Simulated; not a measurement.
# AlCl2H6NSi2: a spread of methods and bases

How do the results and run time of AlCl2H6NSi2 respond when the settings are drawn wide?

Method: the settings change from run to run; program: unnamed code, Gaussian basis.

**1. The relaxed structure**

An earlier PBE0-D4 in a triple-zeta def2 set relaxation fixed the geometry.

12 atoms, charge 0, spin multiplicity 1.

Atoms are counted from 1 here; the program's logs count them from 0.

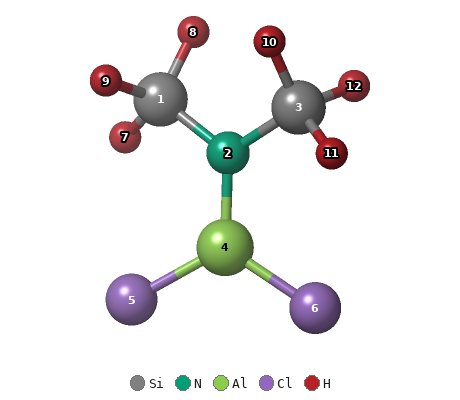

The structure; silicon grey, nitrogen teal, aluminium green, chlorine purple, hydrogen red; atoms are numbered from 1 in the order of the file.

**2. r2SCAN/def2-SVPD**

Set apart from the defaults: unrestricted orbitals, finite nuclei.

in.yaml

```yaml
crystal:
  periodic: [false, false, false]
  atoms:
    - {symbol: Si, position_ang: [-1.089572, -0.551426, -1.138404]}
    - {symbol: N, position_ang: [0.007875, 0.132368, 0.033129]}
    - {symbol: Si, position_ang: [1.087864, -0.996836, 0.809467]}
    - {symbol: Al, position_ang: [0.024039, 1.860599, 0.408912]}
    - {symbol: Cl, position_ang: [-0.987601, 3.211263, -0.803973]}
    - {symbol: Cl, position_ang: [1.054599, 2.570056, 2.068171]}
    - {symbol: H, position_ang: [-2.314782, 0.281136, -1.226273]}
    - {symbol: H, position_ang: [-1.456898, -1.923218, -0.694618]}
    - {symbol: H, position_ang: [-0.465862, -0.644614, -2.484353]}
    - {symbol: H, position_ang: [1.442255, -2.059638, -0.169565]}
    - {symbol: H, position_ang: [2.322199, -0.295768, 1.241789]}
    - {symbol: H, position_ang: [0.452685, -1.639023, 1.989916]}
basis:
  gaussian: {orbitals: def2-SVPD, nuclear_model: gaussian}
magnetization: {spin_polarized: true, initial_magnetization: 0}
hamiltonian: {xc: {name: r2SCAN}}
```

Run with:

```
dft run in.yaml --threads 4 --pin off --events-out ev --progress --plain --max-ram 11315MiB
```

The program printed:

```text
Functional definition: r2SCAN
  name "r2SCAN"
  cite "Furness, Kaplan, Ning, Perdew & Sun, J. Phys. Chem. Lett. 11, 8208 (2020) doi:10.1021/acs.jpclett.0c02405"
  cite "Furness, Kaplan, Ning, Perdew & Sun, J. Phys. Chem. Lett. 11, 9248 (2020) doi:10.1021/acs.jpclett.0c03077"
  parent r2scan
  parameter k0 = 0.174
  parameter k1 = 0.065
  parameter a1 = 4.9479
  exchange = r2scan_x(k0 = k0, k1 = k1, a1 = a1)
  correlation = r2scan_c
1796 factors; their error is unknown
mean field evaluation 1: about -48963.3626 eV, gradient 4.4e1 eV
mean field evaluation 2: about -48932.2181 eV, gradient 8.4e1 eV
mean field evaluation 4: about -48971.0598 eV, gradient 5.3e0 eV
mean field evaluation 8: about -48971.2086 eV, gradient 3.5e-1 eV
mean field evaluation 16: about -48971.1437 eV, gradient 6.3e-5 eV
mean field -48971.14367256 eV, -1799.6563361333 hartree, gradient 1.3e-5 eV, S^2 0.000000; 0 other end points of the search recorded, 0 dependent functions left out
reference -48971.14370551 eV, -1799.6563373440 hartree; 44, 44 occupied and 150, 150 virtual orbitals, 1796 factors
Total energy: -48971.14370551 eV, -1799.6563373440 hartree
```

Wall time 9.5 s (4 threads of Arm Neoverse V2, shared host); peak memory 0.48 GiB.

⟨S²⟩ 0.000.

**3. SVWN5/x2c-TZVPPall**

Options: atoms shaken by 0.08 Å, the search for lower states set to light.

in.yaml

```yaml
crystal:
  periodic: [false, false, false]
  atoms:
    - {symbol: Si, position_ang: [-1.109910, -0.459297, -1.161882]}
    - {symbol: N, position_ang: [-0.044804, 0.154794, -0.165527]}
    - {symbol: Si, position_ang: [1.078741, -1.028751, 0.777792]}
    - {symbol: Al, position_ang: [-0.100692, 1.752605, 0.287701]}
    - {symbol: Cl, position_ang: [-0.976587, 3.133169, -0.751240]}
    - {symbol: Cl, position_ang: [1.162928, 2.726320, 2.010958]}
    - {symbol: H, position_ang: [-2.433677, 0.186959, -1.270592]}
    - {symbol: H, position_ang: [-1.556681, -1.948751, -0.772044]}
    - {symbol: H, position_ang: [-0.512648, -0.509083, -2.405295]}
    - {symbol: H, position_ang: [1.444220, -2.170831, -0.244084]}
    - {symbol: H, position_ang: [2.423829, -0.338598, 1.234239]}
    - {symbol: H, position_ang: [0.446878, -1.575038, 2.023140]}
basis:
  gaussian: {orbitals: x2c-TZVPPall}
hamiltonian: {xc: {name: SVWN5}}
scf: {lower_state_search: light}
output: {forces: true}
```

Launched as before.

The program printed, cut to the lines that bear on the results:

```text
Functional definition: SVWN5
  name "SVWN5"
  cite "Dirac, Proc. Camb. Phil. Soc. 26, 376 (1930) doi:10.1017/S0305004100016108"
  cite "Slater, Phys. Rev. 81, 385 (1951) doi:10.1103/PhysRev.81.385"
  cite "Vosko, Wilk & Nusair, Can. J. Phys. 58, 1200 (1980) doi:10.1139/p80-159"
[...]
1974 factors; their error is unknown
[...]
mean field -48927.94676797 eV, -1798.0688791693 hartree, gradient 3.8e-5 eV, S^2 0.000000; 0 other end points of the search recorded, 0 dependent functions left out
[...]
reference -48927.94681692 eV, -1798.0688809685 hartree; 44, 44 occupied and 281, 281 virtual orbitals, 1974 factors
Total energy: -48927.94681692 eV, -1798.0688809685 hartree
Relativity: scalar
Atom 0 at    -1.109910    -0.459297    -1.161882 Å, force    -4.424742    -3.923167    -1.373299 eV/Å
Atom 1 at    -0.044804     0.154794    -0.165527 Å, force     4.498062    -1.753543     4.451390 eV/Å
Atom 2 at     1.078741    -1.028751     0.777792 Å, force     0.422656     0.645510    -1.255994 eV/Å
Atom 3 at    -0.100692     1.752605     0.287701 Å, force     2.840391     2.243245     3.979981 eV/Å
Atom 4 at    -0.976587     3.133169    -0.751240 Å, force    -1.495466     2.005031    -1.612737 eV/Å
Atom 5 at     1.162928     2.726320     2.010958 Å, force    -1.299100    -1.293274    -1.701136 eV/Å
Atom 6 at    -2.433677     0.186959    -1.270592 Å, force    -0.158081     0.528292     0.127212 eV/Å
Atom 7 at    -1.556681    -1.948751    -0.772044 Å, force     0.558648     1.121592    -0.197405 eV/Å
Atom 8 at    -0.512648    -0.509083    -2.405295 Å, force     0.808450    -0.214014    -2.419684 eV/Å
Atom 9 at     1.444220    -2.170831    -0.244084 Å, force    -0.408482     0.857952     0.773817 eV/Å
Atom 10 at     2.423829    -0.338598     1.234239 Å, force    -1.169270    -0.299063    -0.501617 eV/Å
Atom 11 at     0.446878    -1.575038     2.023140 Å, force    -0.173067     0.081440    -0.270529 eV/Å
Dipole moment:    -0.062432    -0.365902    -0.101243 e Å
```

Wall time 3 s (4 threads of Arm Neoverse V2, shared host); peak memory 0.65 GiB.

Largest force 6.567 eV/Å, dipole 1.85 D.

**4. HSE06/def2-TZVPP**

Options: D3(BJ) with three-body dispersion.

in.yaml

```yaml
crystal:
  periodic: [false, false, false]
  atoms:
    - {symbol: Si, position_ang: [-1.089572, -0.551426, -1.138404]}
    - {symbol: N, position_ang: [0.007875, 0.132368, 0.033129]}
    - {symbol: Si, position_ang: [1.087864, -0.996836, 0.809467]}
    - {symbol: Al, position_ang: [0.024039, 1.860599, 0.408912]}
    - {symbol: Cl, position_ang: [-0.987601, 3.211263, -0.803973]}
    - {symbol: Cl, position_ang: [1.054599, 2.570056, 2.068171]}
    - {symbol: H, position_ang: [-2.314782, 0.281136, -1.226273]}
    - {symbol: H, position_ang: [-1.456898, -1.923218, -0.694618]}
    - {symbol: H, position_ang: [-0.465862, -0.644614, -2.484353]}
    - {symbol: H, position_ang: [1.442255, -2.059638, -0.169565]}
    - {symbol: H, position_ang: [2.322199, -0.295768, 1.241789]}
    - {symbol: H, position_ang: [0.452685, -1.639023, 1.989916]}
basis:
  gaussian: {orbitals: def2-TZVPP}
hamiltonian: {xc: {name: HSE06}, dispersion: d3bjatm}
output: {forces: true}
```

Launched as before.

The program printed, cut to the lines that bear on the results:

```text
Functional definition: HSE06
  name "HSE06"
  cite "Heyd, Scuseria & Ernzerhof, J. Chem. Phys. 118, 8207 (2003) doi:10.1063/1.1564060"
  cite "Krukau, Vydrov, Izmaylov & Scuseria, J. Chem. Phys. 125, 224106 (2006) doi:10.1063/1.2404663"
  cite "Heyd & Scuseria, J. Chem. Phys. 120, 7274 (2004) doi:10.1063/1.1668634"
  cite "Ernzerhof & Perdew, J. Chem. Phys. 109, 3313 (1998) doi:10.1063/1.476928"
  cite "Perdew, Burke & Ernzerhof, Phys. Rev. Lett. 77, 3865 (1996) doi:10.1103/PhysRevLett.77.3865"
  parent pbe
[...]
  # The whole range is PBE's own exchange, as in plane waves. The composition of these papers is wPBEh.
[...]
2041 factors; their error is unknown
145 factors; integrals over basis functions are off by at most 4.3e-7 eV
[...]
Atom 2 at     1.087864    -0.996836     0.809467 Å, force     0.005123    -0.004051     0.001373 eV/Å
Atom 3 at     0.024039     1.860599     0.408912 Å, force     0.000796    -0.007114    -0.002041 eV/Å
Atom 4 at    -0.987601     3.211263    -0.803973 Å, force    -0.009269     0.015528    -0.010759 eV/Å
Atom 5 at     1.054599     2.570056     2.068171 Å, force     0.008977     0.009440     0.016464 eV/Å
Atom 6 at    -2.314782     0.281136    -1.226273 Å, force     0.004135    -0.005152    -0.000817 eV/Å
Atom 7 at    -1.456898    -1.923218    -0.694618 Å, force     0.000979     0.005800    -0.003873 eV/Å
Atom 8 at    -0.465862    -0.644614    -2.484353 Å, force    -0.003956    -0.000317     0.003786 eV/Å
Atom 9 at     1.442255    -2.059638    -0.169565 Å, force    -0.001016     0.003514     0.005992 eV/Å
Atom 10 at     2.322199    -0.295768     1.241789 Å, force    -0.004291    -0.004945    -0.001193 eV/Å
Atom 11 at     0.452685    -1.639023     1.989916 Å, force     0.003999     0.001224    -0.003530 eV/Å
Dipole moment:    -0.001969    -0.204691    -0.044128 e Å
```

Run time: 9 s. Hardware: 4 threads of Arm Neoverse V2, shared host; peak memory 1.6 GiB.

Largest force 0.021 eV/Å, dipole 1.01 D.

**5. PBEsol/cc-pVTZ**

Set apart from the defaults: D4 dispersion, relativity set to scalar.

Changes to in.yaml since step 4:

```diff
@@ -16,4 +16,3 @@
 basis:
-  gaussian: {orbitals: def2-TZVPP}
-hamiltonian: {xc: {name: HSE06}, dispersion: d3bjatm}
-output: {forces: true}
+  gaussian: {orbitals: cc-pVTZ}
+hamiltonian: {xc: {name: PBEsol}, dispersion: d4, pseudopotentials: {relativity: scalar}}
```

The command is unchanged.

The program printed:

```text
Functional definition: PBEsol
  name "PBEsol"
  cite "Perdew et al., Phys. Rev. Lett. 100, 136406 (2008) doi:10.1103/PhysRevLett.100.136406"
  cite "Perdew, Burke & Ernzerhof, Phys. Rev. Lett. 77, 3865 (1996) doi:10.1103/PhysRevLett.77.3865"
  parent pbesol
  exchange = pbesol_x
  correlation = pbesol_c
1904 factors; their error is unknown
mean field evaluation 1: about -48980.7989 eV, gradient 7.5e1 eV
mean field evaluation 2: about -48918.5057 eV, gradient 1.5e2 eV
mean field evaluation 4: about -48991.5061 eV, gradient 1.4e1 eV
mean field evaluation 8: about -48991.9691 eV, gradient 2.8e-1 eV
mean field evaluation 16: about -48991.8953 eV, gradient 1.7e-4 eV
mean field -48991.89525199 eV, -1800.4189426115 hartree, gradient 6.4e-5 eV, S^2 0.000000; 0 other end points of the search recorded, 0 dependent functions left out
reference -48991.89530511 eV, -1800.4189445635 hartree; 44, 44 occupied and 240, 240 virtual orbitals, 1904 factors
Total energy: -48992.05053012 eV, -1800.4246489775 hartree
Relativity: scalar
```

Run time: 3.2 s. Hardware: 4 threads of Arm Neoverse V2, shared host; peak memory 0.52 GiB.

**6. wB97/pcseg-2**

Set apart from the defaults: multiplicity 3, restricted open-shell orbitals, a grid of angular degree 11, relativity set to scalar.

Changes to in.yaml since step 5:

```diff
@@ -16,3 +16,5 @@
 basis:
-  gaussian: {orbitals: cc-pVTZ}
-hamiltonian: {xc: {name: PBEsol}, dispersion: d4, pseudopotentials: {relativity: scalar}}
+  gaussian: {orbitals: pcseg-2, final_grid: {core_spheres: 5, valence_spheres: 4, degree: 11}}
+magnetization: {spin_polarized: false, initial_magnetization: 2}
+hamiltonian: {xc: {name: wB97}, pseudopotentials: {relativity: scalar}}
+output: {forces: true}
```

Launched as before.

The program printed, cut to the lines that bear on the results:

```text
Functional definition: wB97
  name "wB97"
  cite "Chai & Head-Gordon, J. Chem. Phys. 128, 084106 (2008) doi:10.1063/1.2834918"
  cite "Becke, J. Chem. Phys. 107, 8554 (1997) doi:10.1063/1.475007"
[...]
  # The coefficients of nought are those of the uniform gas.
[...]
      + integral(e_c_pw_opposite_spin*poly(b97_u_opposite, 1, cos1, cos2, cos3, cos4))
1780 factors; their error is unknown
492 factors; integrals over basis functions are off by at most 1.0e-4 eV
[...]
mean field -49097.35431672 eV, -1804.2944917573 hartree, gradient 4.3e-6 eV, S^2 2.000000; 2 other end points of the search recorded, 0 dependent functions left out
[...]
reference -49097.35430004 eV, -1804.2944911443 hartree; 45, 43 occupied and 239, 241 virtual orbitals, 1780 factors
Total energy: -49097.35430004 eV, -1804.2944911443 hartree
Relativity: scalar
[...]
Atom 2 at     1.087864    -0.996836     0.809467 Å, force     1.923871    -1.542975     0.916579 eV/Å
Atom 3 at     0.024039     1.860599     0.408912 Å, force    -0.777585     3.392710     1.292775 eV/Å
Atom 4 at    -0.987601     3.211263    -0.803973 Å, force    -0.047773     0.365191    -0.574351 eV/Å
Atom 5 at     1.054599     2.570056     2.068171 Å, force     0.523593     0.155145     0.342722 eV/Å
Atom 6 at    -2.314782     0.281136    -1.226273 Å, force     0.299429    -0.019702     0.086759 eV/Å
Atom 7 at    -1.456898    -1.923218    -0.694618 Å, force     0.183814     0.171134     0.024246 eV/Å
Atom 8 at    -0.465862    -0.644614    -2.484353 Å, force     0.263214     0.197437     0.289834 eV/Å
Atom 9 at     1.442255    -2.059638    -0.169565 Å, force    -0.160335     0.162762     0.052800 eV/Å
Atom 10 at     2.322199    -0.295768     1.241789 Å, force    -0.280619     0.033490    -0.100455 eV/Å
Atom 11 at     0.452685    -1.639023     1.989916 Å, force    -0.231991     0.295980    -0.191809 eV/Å
Dipole moment:     0.119245    -1.059437    -0.316389 e Å
```

It took 20 s on 4 threads of Arm Neoverse V2, shared host; peak memory 1.5 GiB.

Largest force 3.713 eV/Å, dipole 5.34 D.

(Continued in part 2 of 2.)
